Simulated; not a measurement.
# GaBH+ (triplet): correlated methods under varied settings

What do other methods and options give for GaBH+ (triplet) at this geometry, and how long do they take?

Method: the settings change from run to run; program: unnamed code, Gaussian basis.

33 further runs of the same task are left out: 2 for a known fault of the program, 19 that didn't finish, 12 set aside as unsound or not needed.

### 1 The system

The geometry is a PBE0/def2-TZVP stationary point (not a proven minimum) of the parent state, kept for this charge and spin. No spin-orbit coupling is included. The filled d shell of Ga may be among the frozen orbitals whatever the setting's name suggests; the logs give the count.

3 atoms, charge 1, spin multiplicity 3.

Atoms are counted from 1 here; the program's logs count them from 0.

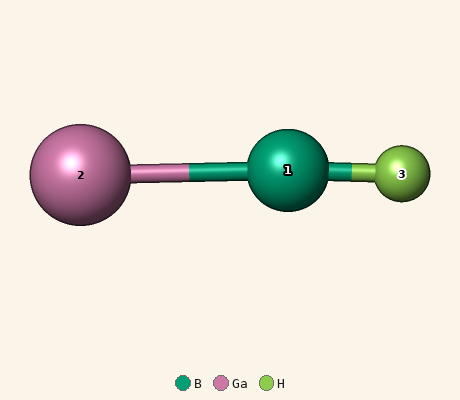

The geometry (boron teal, gallium pink, hydrogen green); atoms are numbered from 1 in the order of the file.

### 2 CCSDT(Q)/6-31G

Contents of in.yaml:

```yaml
crystal:
  periodic: [false, false, false]
  atoms:
    - {symbol: B, position_ang: [0.000000, -0.022646, 0.328403]}
    - {symbol: Ga, position_ang: [0.000000, -0.009056, -1.856331]}
    - {symbol: H, position_ang: [0.000000, 0.031702, 1.527927]}
basis:
  gaussian: {orbitals: 6-31G}
total_charge: 1
magnetization: {spin_polarized: false, initial_magnetization: 2}
hamiltonian: {xc: {name: PBE}}
correlation: {method: ccsdt_q, electrons: outside_noble_gas}
scf: {lower_state_search: off}
```

On the command line:

```sh
$ dft run in.yaml --threads 1 --pin off --events-out ev --progress --plain --max-ram 2393MiB
```

Output:

```text
Functional definition: PBE
  name "PBE"
  cite "Perdew, Burke & Ernzerhof, Phys. Rev. Lett. 77, 3865 (1996) doi:10.1103/PhysRevLett.77.3865"
  parent pbe
  parameter kappa = 0.804
  parameter beta = 0.06672455060314922
  exchange = pbe_x(kappa = kappa, mu = beta*pi^2/3)
  correlation = pbe_c(beta = beta)
these checks for a lower state are left out or cut short: stability, starts, cluster_reference, orbital_swaps, neighbouring_geometries, increment
671 factors; integrals over basis functions are off by at most 2.0e-7 eV
mean field evaluation 1: about -53026.9378 eV, gradient 4.4e1 eV
mean field evaluation 2: about -53026.9315 eV, gradient 4.4e1 eV
mean field evaluation 4: about -53039.5813 eV, gradient 1.1e1 eV
mean field evaluation 8: about -53040.0938 eV, gradient 8.0e-1 eV
mean field evaluation 16: about -53040.0996 eV, gradient 3.1e-4 eV
mean field -53040.09955442 eV, -1949.1877067541 hartree, gradient 4.2e-6 eV, S^2 2.000000; 0 other end points of the search recorded, 0 dependent functions left out
15 core orbitals not correlated: weight in the atoms' cores, before any rotation towards them, 0.994 or more for the frozen orbitals, at most 0.001 for the correlated occupied ones
reference -53002.19105070 eV, -1947.7945949376 hartree; 4, 2 occupied and 21, 23 virtual orbitals, 671 factors
second order -1.58845809 eV of doubles, -0.27933276 eV of singles
cycle   1  -2.23124560 eV  change   -3.6e-1 eV  update   6.4e-2
cycle   2  -2.46361170 eV  change   -2.3e-1 eV  update   2.9e-2
cycle   3  -2.48313727 eV  change   -2.0e-2 eV  update   1.1e-2
cycle   4  -2.49277776 eV  change   -9.6e-3 eV  update   5.9e-3
cycle   5  -2.49645224 eV  change   -3.7e-3 eV  update   2.2e-3
cycle   6  -2.49577653 eV  change    6.8e-4 eV  update   1.2e-3
cycle   7  -2.49532696 eV  change    4.5e-4 eV  update   5.1e-4
cycle   8  -2.49547766 eV  change   -1.5e-4 eV  update   2.3e-4
cycle   9  -2.49549145 eV  change   -1.4e-5 eV  update   1.0e-4
cycle  10  -2.49540559 eV  change    8.6e-5 eV  update   4.3e-5
cycle  11  -2.49540523 eV  change    3.6e-7 eV  update   1.9e-5
cycle  12  -2.49541328 eV  change   -8.0e-6 eV  update   9.0e-6
cycle  13  -2.49541937 eV  change   -6.1e-6 eV  update   2.9e-6
cycle  14  -2.49542052 eV  change   -1.1e-6 eV  update   1.2e-6
cycle  15  -2.49541962 eV  change    8.9e-7 eV  update   5.9e-7
cycle  16  -2.49541919 eV  change    4.3e-7 eV  update   2.5e-7
perturbative correction -0.00236330 eV, -0.0000868496 hartree
Total energy: -53004.68883319 eV, -1947.8863867512 hartree
Checks for a lower state left out: stability, starts, cluster_reference, orbital_swaps, neighbouring_geometries, increment
```

Run time: 8.5 s. Hardware: 1 thread of Intel Xeon at 2.50GHz, shared host.

From the report: correlation -2.4978 eV; T1 0.034; largest double amplitude 0.12. The orbitals are Kohn-Sham ones, so correlation energy and T1 don't compare with those on Hartree-Fock orbitals.

### 3 HF/cc-pVDZ

Contents of in.yaml:

```yaml
crystal:
  periodic: [false, false, false]
  atoms:
    - {symbol: B, position_ang: [0.000000, -0.022646, 0.328403]}
    - {symbol: Ga, position_ang: [0.000000, -0.009056, -1.856331]}
    - {symbol: H, position_ang: [0.000000, 0.031702, 1.527927]}
basis:
  gaussian: {orbitals: cc-pVDZ}
total_charge: 1
magnetization: {spin_polarized: true, initial_magnetization: 2}
hamiltonian: {xc: hf, pseudopotentials: {relativity: scalar}}
output: {forces: true, orbitals: {seedname: orbitals}}
```

The command is unchanged.

Output:

```text
Functional definition: HF
  name "HF"
  cite "Fock, Z. Phys. 61, 126 (1930) doi:10.1007/BF01340294"
  parent pbe
  exchange = exact_x
  correlation = 0
501 factors; integrals over basis functions are off by at most 6.9e-4 eV
mean field evaluation 1: about -53418.9727 eV, gradient 9.7e0 eV
mean field evaluation 2: about -53418.9952 eV, gradient 9.6e0 eV
mean field evaluation 4: about -53420.3444 eV, gradient 1.6e0 eV
mean field evaluation 8: about -53420.4112 eV, gradient 2.6e-1 eV
mean field evaluation 16: about -53420.4143 eV, gradient 3.0e-2 eV
mean field evaluation 32: about -53420.4144 eV, gradient 1.5e-8 eV
mean field evaluation 64: about -53420.4127 eV, gradient 1.4e-3 eV
mean field evaluation 96: about -53414.6383 eV, gradient 1.4e1 eV
mean field evaluation 128: about -53420.4126 eV, gradient 3.9e-2 eV
mean field -53420.41438452 eV, -1963.1640189737 hartree, gradient 1.1e-8 eV, S^2 2.040286; 2 other end points of the search recorded, 0 dependent functions left out
the calculation of the forces begins
reference -53420.41438452 eV, -1963.1640189737 hartree; 19, 17 occupied and 27, 29 virtual orbitals, 501 factors
Total energy: -53420.41438452 eV, -1963.1640189737 hartree
Relativity: scalar
Atom 0 at     0.000000    -0.022646     0.328403 Å, force     0.000000     0.011388    -0.078705 eV/Å
Atom 1 at     0.000000    -0.009056    -1.856331 Å, force    -0.000000     0.002288     0.630073 eV/Å
Atom 2 at     0.000000     0.031702     1.527927 Å, force    -0.000000    -0.013676    -0.551368 eV/Å
Dipole moment:    -0.000000     0.007419     0.094580 e Å
```

It took 8 s on 1 thread of Intel Xeon at 2.50GHz, shared host.

From the report: ⟨S²⟩ of the determinant 2.040 (pure triplet: 2.00).

### 4 MRCISD+Q(relaxed)(2,4)/6-31G

Contents of in.yaml:

```yaml
crystal:
  periodic: [false, false, false]
  atoms:
    - {symbol: B, position_ang: [0.000000, -0.022646, 0.328403]}
    - {symbol: Ga, position_ang: [0.000000, -0.009056, -1.856331]}
    - {symbol: H, position_ang: [0.000000, 0.031702, 1.527927]}
basis:
  gaussian: {orbitals: 6-31G}
total_charge: 1
magnetization: {spin_polarized: false, initial_magnetization: 2}
correlation: {method: fic_mrcisd_q_relaxed, electrons: outside_noble_gas, active_space: {window: {electrons: 2, orbitals: 4}, states: [{multiplicity: 3, weights: [1, 1]}]}}
scf: {lower_state_search: off}
```

Launched as before.

Output:

```text
Functional definition: HF
  name "HF"
  cite "Fock, Z. Phys. 61, 126 (1930) doi:10.1007/BF01340294"
  parent pbe
  exchange = exact_x
  correlation = 0
these checks for a lower state are left out or cut short: stability, starts, cluster_reference, orbital_swaps, neighbouring_geometries, increment
671 factors; integrals over basis functions are off by at most 2.0e-7 eV
mean field evaluation 1: about -53001.7533 eV, gradient 8.5e0 eV
mean field evaluation 2: about -53001.7646 eV, gradient 8.5e0 eV
mean field evaluation 4: about -53002.5798 eV, gradient 2.0e0 eV
mean field evaluation 8: about -53002.6307 eV, gradient 4.4e-1 eV
mean field evaluation 16: about -53002.6419 eV, gradient 1.2e-6 eV
mean field -53002.64189860 eV, -1947.8111632926 hartree, gradient 1.2e-6 eV, S^2 2.000000; 0 other end points of the search recorded, 0 dependent functions left out
reference -53002.64189860 eV, -1947.8111632926 hartree; 19, 17 occupied and 21, 23 virtual orbitals, 671 factors
state -53002.64369330 eV, -1947.8112292466 hartree
state -53002.64172521 eV, -1947.8111569204 hartree
contracted CI cycle   1: correlation 0.00000000 eV, 0.0000000000 hartree, residual 8.67e0 eV
contracted CI cycle   2: correlation -1.93131134 eV, -0.0709743825 hartree, residual 1.83e0 eV
contracted CI cycle   3: correlation -2.05182997 eV, -0.0754033605 hartree, residual 6.47e-1 eV
contracted CI cycle   4: correlation -2.06552306 eV, -0.0759065725 hartree, residual 2.38e-1 eV
contracted CI cycle   5: correlation -2.06759143 eV, -0.0759825838 hartree, residual 9.88e-2 eV
contracted CI cycle   6: correlation -2.06791006 eV, -0.0759942929 hartree, residual 3.05e-2 eV
contracted CI cycle   7: correlation -2.06793696 eV, -0.0759952816 hartree, residual 9.80e-3 eV
contracted CI cycle   8: correlation -2.06793994 eV, -0.0759953909 hartree, residual 3.62e-3 eV
contracted CI cycle   9: correlation -2.06794050 eV, -0.0759954116 hartree, residual 1.90e-3 eV
contracted CI cycle  10: correlation -2.06794065 eV, -0.0759954172 hartree, residual 8.04e-4 eV
state -53002.64369330 eV, -1947.8112292466 hartree; corrected -53004.88938362 eV, -1947.8937568436 hartree
contracted CI cycle   1: correlation -0.00000000 eV, -0.0000000000 hartree, residual 8.67e0 eV
contracted CI cycle   2: correlation -1.93151040 eV, -0.0709816979 hartree, residual 1.98e0 eV
contracted CI cycle   3: correlation -2.06050569 eV, -0.0757221876 hartree, residual 7.42e-1 eV
contracted CI cycle   4: correlation -2.07879973 eV, -0.0763944810 hartree, residual 2.83e-1 eV
contracted CI cycle   5: correlation -2.08163486 eV, -0.0764986701 hartree, residual 1.25e-1 eV
contracted CI cycle   6: correlation -2.08211127 eV, -0.0765161778 hartree, residual 5.51e-2 eV
contracted CI cycle   7: correlation -2.08221203 eV, -0.0765198806 hartree, residual 2.29e-2 eV
contracted CI cycle   8: correlation -2.08222933 eV, -0.0765205164 hartree, residual 1.03e-2 eV
contracted CI cycle   9: correlation -2.08223322 eV, -0.0765206595 hartree, residual 4.11e-3 eV
contracted CI cycle  10: correlation -2.08223392 eV, -0.0765206851 hartree, residual 1.82e-3 eV
contracted CI cycle  11: correlation -2.08223403 eV, -0.0765206891 hartree, residual 6.61e-4 eV
contracted CI cycle  12: correlation -2.08223404 eV, -0.0765206896 hartree, residual 2.17e-4 eV
state -53002.64172521 eV, -1947.8111569204 hartree; corrected -53004.90373148 eV, -1947.8942841177 hartree
WARN: 1 active orbitals are nearly empty or full. The corrections depend on them more than the energy does, and are more stable in an active space without them
Total energy: -53004.89655755 eV, -1947.8940204807 hartree
Checks for a lower state left out: stability, starts, cluster_reference, orbital_swaps, neighbouring_geometries, increment
```

Run time: 8.5 s. Hardware: 1 thread of Intel Xeon at 2.50GHz, shared host.

From the report: 8 determinants; active occupations (of the averaged states) 1.00, 0.50, 0.50, 0.00. The report marks this result as in doubt.

### 5 MP2 on ROHF/6-31G*

Contents of in.yaml:

```yaml
crystal:
  periodic: [false, false, false]
  atoms:
    - {symbol: B, position_ang: [0.000000, -0.022646, 0.328403]}
    - {symbol: Ga, position_ang: [0.000000, -0.009056, -1.856331]}
    - {symbol: H, position_ang: [0.000000, 0.031702, 1.527927]}
basis:
  gaussian: {orbitals: "6-31G*"}
total_charge: 1
magnetization: {spin_polarized: false, initial_magnetization: 2}
correlation: {method: mp2, electrons: all}
output: {forces: true}
```

Launched as before.

Output:

```text
Functional definition: HF
  name "HF"
  cite "Fock, Z. Phys. 61, 126 (1930) doi:10.1007/BF01340294"
  parent pbe
  exchange = exact_x
  correlation = 0
482 factors; integrals over basis functions are off by at most 6.3e-4 eV
mean field evaluation 1: about -53003.1221 eV, gradient 9.0e0 eV
mean field evaluation 2: about -53003.1461 eV, gradient 8.9e0 eV
mean field evaluation 4: about -53003.9725 eV, gradient 2.1e0 eV
mean field evaluation 8: about -53004.0170 eV, gradient 4.2e-1 eV
mean field evaluation 16: about -53004.0280 eV, gradient 5.0e-6 eV
mean field evaluation 32: about -53004.0304 eV, gradient 8.2e-5 eV
mean field evaluation 64: about -53004.0292 eV, gradient 5.0e-3 eV
mean field -53004.03039085 eV, -1947.8621894415 hartree, gradient 2.0e-6 eV, S^2 2.000000; 6 other end points of the search recorded, 0 dependent functions left out
mean field evaluation 96: about -53004.2647 eV, gradient 3.9e-3 eV
mean field evaluation 128: about -53004.2647 eV, gradient 6.7e-4 eV
mean field evaluation 160: about -53004.2647 eV, gradient 6.8e-4 eV
reference -53004.03039085 eV, -1947.8621894415 hartree; 19, 17 occupied and 33, 35 virtual orbitals, 482 factors
second order -8.81096771 eV of doubles, -0.11135027 eV of singles
the calculation of the forces begins
Total energy: -53012.95270883 eV, -1948.1900785795 hartree
Atom 0 at     0.000000    -0.022646     0.328403 Å, force    -0.000000     0.064477    -0.464205 eV/Å
Atom 1 at     0.000000    -0.009056    -1.856331 Å, force     0.000000    -0.017733     1.044177 eV/Å
Atom 2 at     0.000000     0.031702     1.527927 Å, force     0.000000    -0.046744    -0.579973 eV/Å
Dipole moment:    -0.000000     0.006507     0.251280 e Å
```

It took 15 s on 1 thread of Intel Xeon at 2.50GHz, shared host.

### 6 HF/cc-pVDZ

Contents of in.yaml:

```yaml
crystal:
  periodic: [false, false, false]
  atoms:
    - {symbol: B, position_ang: [0.000000, -0.022646, 0.328403]}
    - {symbol: Ga, position_ang: [0.000000, -0.009056, -1.856331]}
    - {symbol: H, position_ang: [0.000000, 0.031702, 1.527927]}
basis:
  gaussian: {orbitals: cc-pVDZ}
total_charge: 1
magnetization: {spin_polarized: true, initial_magnetization: 2}
hamiltonian: {xc: hf}
output: {forces: true, orbitals: {seedname: orbitals}}
```

The command is unchanged.

Output:

```text
Functional definition: HF
  name "HF"
  cite "Fock, Z. Phys. 61, 126 (1930) doi:10.1007/BF01340294"
  parent pbe
  exchange = exact_x
  correlation = 0
501 factors; integrals over basis functions are off by at most 6.9e-4 eV
mean field evaluation 1: about -53009.6200 eV, gradient 9.8e0 eV
mean field evaluation 2: about -53009.6454 eV, gradient 9.7e0 eV
mean field evaluation 4: about -53011.0101 eV, gradient 1.6e0 eV
mean field evaluation 8: about -53011.0760 eV, gradient 2.5e-1 eV
mean field evaluation 16: about -53011.0786 eV, gradient 2.2e-5 eV
mean field evaluation 32: about -53011.0778 eV, gradient 1.8e-3 eV
mean field evaluation 64: about -53011.0769 eV, gradient 8.1e-4 eV
mean field evaluation 96: about -53006.9947 eV, gradient 8.9e0 eV
mean field evaluation 128: about -53011.0650 eV, gradient 5.9e-1 eV
mean field -53011.07862546 eV, -1948.1212072861 hartree, gradient 8.2e-6 eV, S^2 2.039221; 4 other end points of the search recorded, 0 dependent functions left out
the calculation of the forces begins
reference -53011.07862546 eV, -1948.1212072861 hartree; 19, 17 occupied and 27, 29 virtual orbitals, 501 factors
Total energy: -53011.07862546 eV, -1948.1212072861 hartree
Atom 0 at     0.000000    -0.022646     0.328403 Å, force    -0.000000     0.014374    -0.135862 eV/Å
Atom 1 at     0.000000    -0.009056    -1.856331 Å, force     0.000000     0.000974     0.685114 eV/Å
Atom 2 at     0.000000     0.031702     1.527927 Å, force     0.000000    -0.015349    -0.549252 eV/Å
Dipole moment:    -0.000000     0.007486     0.079998 e Å
```

Run time: 7 s. Hardware: 1 thread of Intel Xeon at 2.50GHz, shared host.

From the report: ⟨S²⟩ of the determinant 2.039 (pure triplet: 2.00).

### 7 BCCD(T) on UHF/6-31G

Changes to in.yaml since step 6:

```diff
@@ -7,6 +7,5 @@
 basis:
-  gaussian: {orbitals: cc-pVDZ}
+  gaussian: {orbitals: 6-31G}
 total_charge: 1
 magnetization: {spin_polarized: true, initial_magnetization: 2}
-hamiltonian: {xc: hf}
-output: {forces: true, orbitals: {seedname: orbitals}}
+correlation: {method: bccd_t, electrons: outside_noble_gas}
```

Launched as before.

Output:

```text
Functional definition: HF
  name "HF"
  cite "Fock, Z. Phys. 61, 126 (1930) doi:10.1007/BF01340294"
  parent pbe
  exchange = exact_x
  correlation = 0
410 factors; integrals over basis functions are off by at most 2.6e-4 eV
mean field evaluation 1: about -53001.6212 eV, gradient 8.5e0 eV
mean field evaluation 2: about -53001.6475 eV, gradient 8.5e0 eV
mean field evaluation 4: about -53002.7820 eV, gradient 1.7e0 eV
mean field evaluation 8: about -53002.8505 eV, gradient 1.5e-1 eV
mean field evaluation 16: about -53002.8514 eV, gradient 1.3e-3 eV
mean field evaluation 32: about -53002.8439 eV, gradient 4.3e-1 eV
mean field evaluation 64: about -53002.8504 eV, gradient 1.4e-1 eV
mean field evaluation 96: about -53002.8497 eV, gradient 3.4e-1 eV
mean field evaluation 128: about -53002.8506 eV, gradient 1.3e-2 eV
mean field evaluation 160: about -53002.5323 eV, gradient 3.7e0 eV
mean field evaluation 192: about -52999.4137 eV, gradient 1.1e-1 eV
mean field evaluation 224: about -52999.6157 eV, gradient 4.8e-1 eV
mean field evaluation 256: about -52999.5999 eV, gradient 1.5e-1 eV
mean field evaluation 288: about -53002.8467 eV, gradient 3.9e-1 eV
mean field evaluation 320: about -52999.6605 eV, gradient 2.3e-2 eV
mean field evaluation 352: about -52999.4008 eV, gradient 3.4e-2 eV
mean field evaluation 384: about -53002.8215 eV, gradient 5.2e-1 eV
mean field evaluation 416: about -52999.4007 eV, gradient 8.0e-4 eV
mean field evaluation 448: about -52999.5874 eV, gradient 8.2e-2 eV
mean field evaluation 480: about -52999.6014 eV, gradient 1.6e-1 eV
mean field -53002.85139970 eV, -1947.8188623159 hartree, gradient 2.9e-8 eV, S^2 2.037790; 12 other end points of the search recorded, 0 dependent functions left out
determinant -53002.85139970 eV, -1947.8188623159 hartree, with singles and doubles -53004.80078612 eV, -1947.8905009454 hartree
determinant -53002.84947520 eV, -1947.8187915918 hartree, with singles and doubles -53004.79979314 eV, -1947.8904644542 hartree
determinant -53002.84940967 eV, -1947.8187891836 hartree, with singles and doubles -53004.79976078 eV, -1947.8904632649 hartree
determinant -52999.66052876 eV, -1947.7015999717 hartree, with singles and doubles -53002.25391750 eV, -1947.7969052500 hartree
determinant -52999.41702607 eV, -1947.6926514128 hartree, with singles and doubles -53001.75616102 eV, -1947.7786130370 hartree
determinant -52999.40073576 eV, -1947.6920527552 hartree, with singles and doubles -53001.75781488 eV, -1947.7786738151 hartree
determinant -53002.85139970 eV, -1947.8188623159 hartree, with singles and doubles -53004.80844170 eV, -1947.8907822827 hartree
determinant -53002.84947520 eV, -1947.8187915918 hartree, with singles and doubles -53004.80741021 eV, -1947.8907443763 hartree
determinant -53002.84940967 eV, -1947.8187891836 hartree, with singles and doubles -53004.80734441 eV, -1947.8907419583 hartree
15 core orbitals not correlated: weight in the atoms' cores, before any rotation towards them, 0.996 or more for the frozen orbitals, at most 0.001 for the correlated occupied ones
reference -53002.85139970 eV, -1947.8188623159 hartree; 4, 2 occupied and 21, 23 virtual orbitals, 410 factors
second order -1.30745253 eV of doubles, -0.00000000 eV of singles
cycle   1  -1.95641301 eV  change    6.3e-4 eV  update   1.1e-2
cycle   2  -1.95221466 eV  change    4.2e-3 eV  update   3.3e-3
cycle   3  -1.95001770 eV  change    2.2e-3 eV  update   2.0e-3
cycle   4  -1.94981347 eV  change    2.0e-4 eV  update   1.1e-3
cycle   5  -1.94978544 eV  change    2.8e-5 eV  update   4.8e-4
cycle   6  -1.94977069 eV  change    1.5e-5 eV  update   1.5e-4
cycle   7  -1.94978552 eV  change   -1.5e-5 eV  update   5.8e-5
cycle   8  -1.94978324 eV  change    2.3e-6 eV  update   1.9e-5
cycle   9  -1.94977974 eV  change    3.5e-6 eV  update   5.7e-6
perturbative correction -0.04805593 eV, -0.0017660228 hartree
Total energy: -53004.84923536 eV, -1947.8922814224 hartree
```

Wall time 24 s (1 thread of Intel Xeon at 2.50GHz, shared host).

From the report: ⟨S²⟩ of the determinant 2.038 (pure triplet: 2.00); correlation -1.9978 eV; largest double amplitude 0.10.

### 8 NEVPT2(6,5)/def2-SVP

Contents of in.yaml:

```yaml
crystal:
  periodic: [false, false, false]
  atoms:
    - {symbol: B, position_ang: [0.000000, -0.022646, 0.328403]}
    - {symbol: Ga, position_ang: [0.000000, -0.009056, -1.856331]}
    - {symbol: H, position_ang: [0.000000, 0.031702, 1.527927]}
basis:
  gaussian: {orbitals: def2-SVP, point_charges: [{charge: 1.00, position_ang: [2.603, 0.071, 0.913]}]}
total_charge: 1
magnetization: {spin_polarized: false, initial_magnetization: 2}
correlation: {method: sc_nevpt2, electrons: outside_noble_gas, active_space: {window: {electrons: 6, orbitals: 5}, states: [{multiplicity: 3, weights: [1, 0.5]}], root: 0}}
```

Same command.

Output:

```text
Functional definition: HF
  name "HF"
  cite "Fock, Z. Phys. 61, 126 (1930) doi:10.1007/BF01340294"
  parent pbe
  exchange = exact_x
  correlation = 0
808 factors; integrals over basis functions are off by at most 2.5e-7 eV
mean field evaluation 1: about -52999.7725 eV, gradient 1.1e1 eV
mean field evaluation 2: about -52999.7876 eV, gradient 1.1e1 eV
mean field evaluation 4: about -53001.0257 eV, gradient 2.2e0 eV
mean field evaluation 8: about -53001.0780 eV, gradient 4.4e-1 eV
mean field evaluation 16: about -53001.0876 eV, gradient 2.2e-6 eV
mean field evaluation 32: about -52997.8672 eV, gradient 7.2e0 eV
mean field -53001.08756446 eV, -1947.7540425665 hartree, gradient 2.2e-6 eV, S^2 2.000000; 6 other end points of the search recorded, 0 dependent functions left out
reference -53001.08756446 eV, -1947.7540425665 hartree; 19, 17 occupied and 32, 34 virtual orbitals, 808 factors
state -53001.24155433 eV, -1947.7597015898 hartree
state -53000.47251398 eV, -1947.7314398780 hartree
state -53001.24155433 eV, -1947.7597015898 hartree; corrected -53003.15585614 eV, -1947.8300508838 hartree
state -53000.47251398 eV, -1947.7314398780 hartree; corrected -53002.44031066 eV, -1947.8037550725 hartree
Total energy: -53003.15585614 eV, -1947.8300508838 hartree
```

It took 7 s on 1 thread of Intel Xeon at 2.50GHz, shared host.

From the report: 100 determinants; active occupations (of the averaged states) 2.00, 1.99, 1.00, 0.67, 0.34.

(Continued in part 2 of 2.)
